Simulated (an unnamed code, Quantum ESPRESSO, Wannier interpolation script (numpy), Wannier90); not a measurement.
# TiRh: Hall conductivities by two programs, part 2 of 2

The same cell of TiRh goes through two programs. Which numbers are robust?

unnamed code, and Quantum ESPRESSO with Wannier90; PBE, plane waves, spinors with spin–orbit coupling; Wannier interpolation.

So far. Step 4 (Berry-phase sums): On the meshes from coarse to fine the spin Hall component z:xy at 300 K reads 402, 395 and 396 (hbar/e) S/cm. The last step changes it by under 1 %, so at the Fermi energy the sum has settled for this model. Step 5 (The state with spin–orbit coupling, Quantum ESPRESSO): The run, held to time reversal, converged; its Fermi energy lies at 18.54 eV on this program's zero.

## 9. Interpolation on dense meshes

Level of this step: Wannier interpolation of PBE plane-wave DFT on spinors with spin-orbit coupling, PseudoDojo norm-conserving fully relativistic potentials; rigid bands, intrinsic parts (Wannier interpolation script (numpy)).

The same sums are made on Wannier90's model.

A script takes Wannier90's subspace and gauge as they are, with no iterations of its own, and reads the exact spin matrices. Pairs of states closer than 0.02 eV are damped in the spin and orbital sums (the key broadening serves the optics alone). Meshes are rounded to multiples of the Wannier mesh, and the results are averaged over the point group, which imposes its zeros and equalities. 

berry.in reads:

```
seed = w
model = wannier90
reduce_mesh = true
fermi_energy = 18.54093
temperature = 300
threads = 2
electrons = 13
meshes = 25 25 25  55 55 55  80 80 80
outer_window = 10.81 61.88
frozen_window = 10.81 21.54
broadening = 0.1
```

On the command line:

```console
> python berry.py berry.in
```

The program printed:

```text
Wannier interpolation of Berry-phase quantities

 bands 74, functions 36, k-points 125 (5 5 5), neighbours 6
 states in the outer window: 68 to 72; frozen: 20 to 22
 subspace: Omega_I = 27.1909 A^2 [...]; least singular value of the projections 1.31e-01; [...]; share on the trial orbitals 0.9920
 total spread 46.9137 A^2
   n      centre (A)                     spread (A^2)
   1    1.5576    1.5576    1.5576     2.0297
   2    1.5576    1.5576    1.5576     2.0297
   3    1.5576    1.5576    1.5576     1.9944
   4    1.5576    1.5576    1.5576     1.9944
   5    1.5576    1.5576    1.5576     1.9944
   6    1.5576    1.5576    1.5576     1.9944
[...]
sums are averaged over 96 operations of the point group (48 with time reversal)
 Fermi level of the model for 13 electrons at 300 K: 18.5306 eV (-10 meV from the typed one)
 model ready after 7 s

 anomalous Hall conductivity at the Fermi level (S/cm)
   mesh            T = 0: yz          zx          xy    |  T: yz          zx          xy       seconds   points summed
   25   25   25          0.0         0.0         0.0  |         0.0         0.0         0.0      19.8     15625
   55   55   55          0.0         0.0         0.0  |         0.0         0.0         0.0       8.9      7000
   80   80   80          0.0         0.0         0.0  |         0.0         0.0         0.0      25.8     20625
 mesh 25 25 25: spin Hall z:xy x:yz y:zx     388.3     388.3     388.3; orbital    2030.3    2030.3    2030.3; Nernst   0.000   0.000   0.000
 mesh 55 55 55: spin Hall z:xy x:yz y:zx     378.0     378.0     378.0; orbital    2056.6    2056.6    2056.6; Nernst   0.000   0.000   0.000
 mesh 80 80 80: spin Hall z:xy x:yz y:zx     381.0     381.0     381.0; orbital    2058.2    2058.2    2058.2; Nernst   0.000   0.000   0.000
 largest part removed by the averaging on the shifted mesh 25 25 25 (noise of model and mesh): ahc 0, shc 29, ohc 211

 at the Fermi level, T = 300 K: states below 13.000, density of states 2.782 /eV a cell
[...]
plasma energies xx yy zz (eV):    5.880    5.880    5.880
[...]
spin Hall conductivity ((hbar/e) S/cm); rows current, columns field
   x         0.0        0.0        0.0
             0.0        0.0      381.0
             0.0     -381.0        0.0
   y         0.0        0.0     -381.0
             0.0        0.0        0.0
           381.0        0.0        0.0
   z         0.0      381.0        0.0
          -381.0        0.0        0.0
             0.0        0.0        0.0
 orbital (atom-centred) Hall conductivity ((hbar/e) S/cm); rows current, columns field
   x         0.0        0.0        0.0
             0.0        0.0     2058.2
             0.0    -2058.2        0.0
   y         0.0        0.0    -2058.2
             0.0        0.0        0.0
          2058.2        0.0        0.0
   z         0.0     2058.2        0.0
         -2058.2        0.0        0.0
             0.0        0.0        0.0
[...]
done after 62 s
```

Run time: 62 s. Hardware: 2 threads of Arm Neoverse V2, shared host; peak memory 0.59 GiB.

The model follows the run's bands within 1.5 eV of the Fermi energy to 16 meV r.m.s. and 52 meV at worst, inside the 50 and 400 meV that were set as limits.

On the meshes from coarse to fine the spin Hall component z:xy at 300 K reads 388, 378 and 381 (hbar/e) S/cm. The last step changes it by under 1 %, so at the Fermi energy the sum has settled for this model.

## 10. The two chains compared

Potentials: PAW in the unnamed code, norm-conserving in Quantum ESPRESSO. Cutoffs 420 and 1020.4 eV, self-consistent meshes 7×7×7 and 7×7×7, smearing 0.05 and 0.05 eV.

| quantity | unnamed code | Quantum ESPRESSO |
| --- | --- | --- |
| spin Hall conductivity ((hbar/e) S/cm) | 396 | 381 |
| miss along the path near the Fermi energy, r.m.s. (eV) | 0.02094 | 0.0155 |

The runs together, line z:xy. The spin Hall conductivity, z:xy by shift of the Fermi energy, zero at the neutral filling; values in (hbar/e) S/cm:

| shift of the Fermi energy (eV) | unnamed code | Quantum ESPRESSO |
| --- | --- | --- |
| -1.4 | 39.1 | 37.4 |
| -1.2 | 38.1 | 35.8 |
| -1.0 | 56.1 | 54.3 |
| -0.8 | 60.2 | 66 |
| -0.6 | -9.70 | -10.4 |
| -0.4 | 20.7 | 22.5 |
| -0.2 | 478 | 428 |
| 0.0 | 395 | 381 |
| 0.2 | 319 | 304 |
| 0.4 | 215 | 221 |
| 0.6 | 140 | 135 |
| 0.8 | 320 | 322 |
| 1.0 | 229 | 230 |
| 1.2 | -67.8 | -63.2 |
| 1.4 | -66.8 | -78.0 |

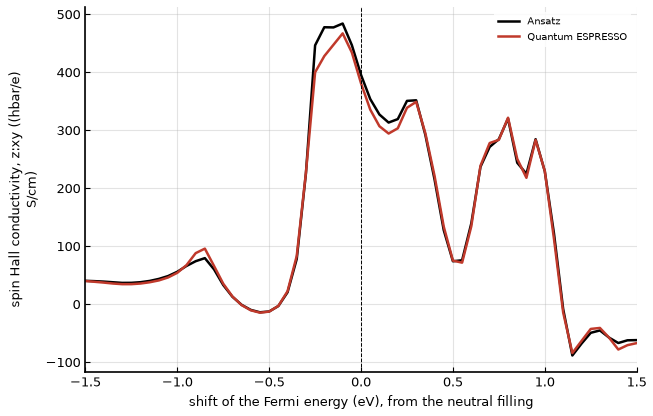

Spin Hall conductivity, z:xy against shift of the Fermi energy.

## 11. By hand

The volume an atom is 15.12 Å³, and its cube root, d = 2.47 Å, serves as a length scale. One conductance quantum over that length gives (e²/h)/d = 3.874×10⁻⁵ S / 2.47×10⁻⁸ cm = 1568 S/cm. The computed 381 (ħ/e) × S/cm is 0.24 of that. For a sample with a resistivity of 50 μΩ cm (σ = 2×10⁴ S/cm, a value assumed for the example) the spin Hall angle, θ = (2e/ħ) σ_s/σ, would be 2 × 381/20000 = 3.8 %; authors who leave out the factor 2 quote half of that.

## 12. Summary of results

```yaml
spin_hall_conductivity_dft: 396 (hbar/e) S/cm
spin_hall_conductivity_quantum_espresso: 381 (hbar/e) S/cm
```

The spin Hall conductivities, 396 and 381, differ by 3.8 % of the larger. Along the transition series the intrinsic spin Hall conductivity tends to be negative up to about seven s and d electrons an atom and positive beyond, following the sign of L·S. This crystal has 6.5, near the change of sign. Over the scan the two curves (z:xy) lie furthest apart at a shift of -0.20 eV (478 against 428), which is 10 % of the larger curve's peak. Both models are summed by one script on like meshes, so this tests the states and the Wannier functions, not the sum. The spin operators differ too: projected for the unnamed code, exact for Quantum ESPRESSO. postw90, at 0 K, on coarse meshes and at the typed Fermi energy, gives a spin Hall component z:xy of 246 on 15×15×15; sums at 0 K on such meshes scatter, so these are rough checks. The orbital Hall values in the logs, 1934 and 2058, rest on different operators (the key l_leaves_out is set in one alone) and can't be compared. Only the intrinsic part is computed; wherever there are carriers, scattering adds side-jump and skew parts of either sign. The cell comes from a database of computed structures and need not be a phase that has been made.

[Logs and program files are shortened in this print: banners, set-up blocks, solver, clock and traceback lines can be left out without a mark of their own.]

[Logs are printed without paths, hosts, clocks, repeated set-up lines and the standing remarks that a program may print on its own settings, such as how far it seeks lower states.]

[Hosts, paths, dates, database ids (printed as entryN), source tags and the programs' standing remarks are cut or masked in the printed files.]

[Where a cell is said to come from a database of computed structures, the database is the Materials Project.]

[Lattice constants of own cells that a recipe calls measured were typed without a cited source.]

[This study's Quantum ESPRESSO runs used version 7.5.]
